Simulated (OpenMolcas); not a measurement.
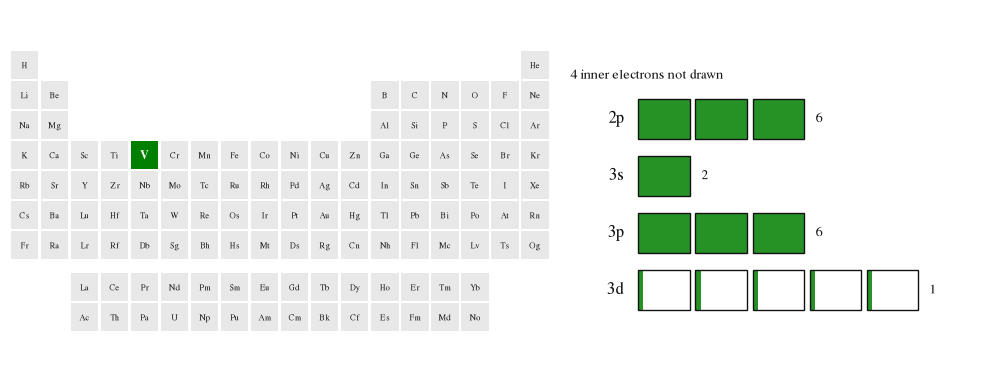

Figure 1. Left, the place of vanadium in the periodic table; right, the outer shells of the leading configuration of the lowest level: a box for each of the 2l + 1 orbitals, shaded by the share of the shell that is filled, with the electron count at the right.

## Run report: V⁴⁺, multiconfigurational calculation

V⁴⁺, among 6 point charges of −1.1 e at 1.95 Å, tetragonal octahedron (D4h), axial distortion 0.91, whose field is part of the energies. Computed at this level: state-averaged SS-CASPT2, IPEA shift 0.25, imaginary shift 0.1 hartree, closed shells 3s 3p correlated, active space 1 electron in the shell 3d, basis ANO-RCC-VDZP, DKH2 scalar Hamiltonian, spin-orbit coupling by RASSI with atomic mean-field integrals (OpenMolcas).

**Log (extracts)**
```
--- CASPT2 ---
Orbital specifications:
      -----------------------

      Symmetry species                           1   2
                                                ag  au
      Frozen orbitals                            2   3
      Inactive orbitals                          1   3
      Active orbitals                            5   0
      Secondary orbitals                         7  13
      Deleted orbitals                           0   0
      Number of basis functions                 15  19
Type of calculation                        SS-CASPT2
      Fock operator                              state-specific
      IPEA shift                                 0.25
      Real shift                                 0.00
      Imaginary shift                            0.10
      The input orbitals will be transformed to quasi-canonical
Reference energy:        -952.0970369568
      E2 (Non-variational):      -0.1933888430
      Shift correction:          -0.0000666822
      E2 (Variational):          -0.1934555252
      Total energy:            -952.2904924820
      Residual norm:              0.0000002578
      Reference weight:           0.96629
      Contributions to the CASPT2 correlation energy
      Active & Virtual Only:          0.0000000000
      One Inactive Excited:          -0.0365876482
      Two Inactive Excited:          -0.1568011948
Reference energy:        -952.0908324325
      E2 (Non-variational):      -0.1933786057
      Shift correction:          -0.0000666798
      E2 (Variational):          -0.1934452855
      Total energy:            -952.2842777180
      Residual norm:              0.0000002604
      Reference weight:           0.96629
      Contributions to the CASPT2 correlation energy
      Active & Virtual Only:          0.0000000000
      One Inactive Excited:          -0.0365522077
      Two Inactive Excited:          -0.1568263981
::    CASPT2 Root  1     Total energy:   -952.29049248
::    CASPT2 Root  2     Total energy:   -952.28427772
::    CASPT2 Root  3     Total energy:   -952.28427772
::    CASPT2 Root  4     Total energy:   -952.27862175
::    CASPT2 Root  5     Total energy:   -952.26641338
```

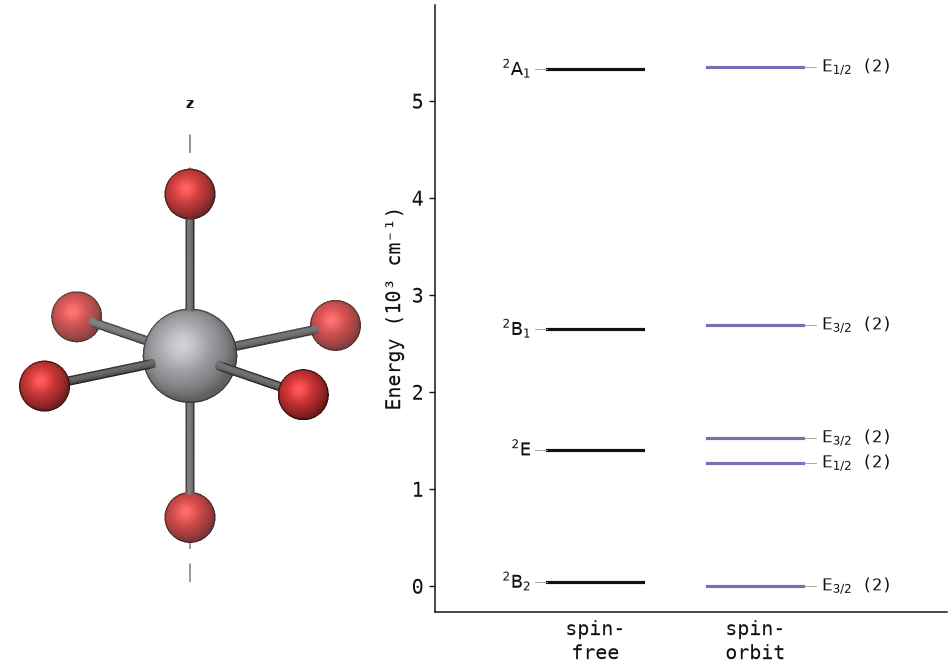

Figure 2. V⁴⁺ (3d) among 6 point charges of −1.1 e at 1.95 Å, arranged as: tetragonal octahedron (D4h), axial distortion 0.91, with its levels. Labels give the representation in O, Td, D4 or D3 as the site allows (double group for half-integer spin) where it could be assigned and, in brackets, the degeneracy; spin-free states, where drawn, share the zero of the spin-orbit levels. The ground level is E₃/₂, a Kramers doublet, 100 % from states of spin multiplicity 2. Its principal g values are 1.16, 1.64 and 1.64. The next level lies at 1,270 cm⁻¹ (E₁/₂). The lowest spin-free state is ²B₂, from the free-ion D term; of the same spin there follow at 1,360 cm⁻¹ (²E), 2,610 cm⁻¹ (²B₁) and 5,280 cm⁻¹ (²A₁) above it.

**Input file**
```
&GATEWAY
Coord
1

V 0.0 0.0 0.0
Basis=ANO-RCC-VDZP
Group=XYZ
NoMove
AngMom=0.0 0.0 0.0
AMFI
XField
3 Angstrom 0
1.950000 0.000000 0.000000 -1.100000
0.000000 1.950000 0.000000 -1.100000
0.000000 0.000000 1.774500 -1.100000
&SEWARD
&RASSCF
FileOrb=start.orb
Symmetry=1
Spin=2
nActEl=1 0 0
Inactive=3 6
Ras2=5 0
CIRoot=5 5 1
SDav=5
CIMx=300
Iter=120 100
PrWF=0.3
OrbListing=Nothing
MaxOrb=0
>>> COPY $Project.JobIph JOB001
&RASSI
NrOfJobIphs=1 5
1 2 3 4 5
IphNames
JOB001
EJob
SpinOrbit
DIPRint=1.0
SOCoupling=1000.0
Subsets=2
Property=9
'ANGMOM' 1 'ANGMOM' 2 'ANGMOM' 3 'MLTPL  1' 1 'MLTPL  1' 2 'MLTPL  1' 3
'AMFI' 1 'AMFI' 2 'AMFI' 3
SOProperty=3
'ANGMOM' 1 'ANGMOM' 2 'ANGMOM' 3
>>> COPY JOB001 $Project.JobIph
&CASPT2
Multistate=5 1 2 3 4 5
NoMult
Frozen=2 3
IPEA=0.25
Imaginary=0.1
MaxIter=60
WThr=0.0 0.3 0.05
PrWF=0.5
NoMix
```

The file start.orb holds starting orbitals from an earlier step. A driver script formed the levels outside the program, from RASSI's spin-orbit matrix and the CASPT2 energies (for multi-state variants, the effective Hamiltonian), averaged over the components of each term or state. The log and the time are those of the CASPT2 step.

Command:
```bash
OMP_NUM_THREADS=1 MOLCAS_MEM=1689 MOLCAS_PROJECT=a pymolcas a.inp > a.log  # once for each step of the input, in one work folder
```

**Key numbers**

| quantity | value |
| --- | --- |
| outcome | converged |
| energy of the lowest spin-free term | −952.29049 hartree |
| energy of the lowest spin-orbit level | −952.29069 hartree |
| CASPT2 correlation energy | −0.1935 hartree |
| largest spread among components of a term | 0.0 cm⁻¹ |
| lowest reference weight | 0.966 |
| hardware | 1 thread of Arm Neoverse V1, 24 GiB of memory available, shared host |
| wall time | 0.57 s |

**Notes**

Caveats: point charges lack covalency, field too small at true ligand charges.
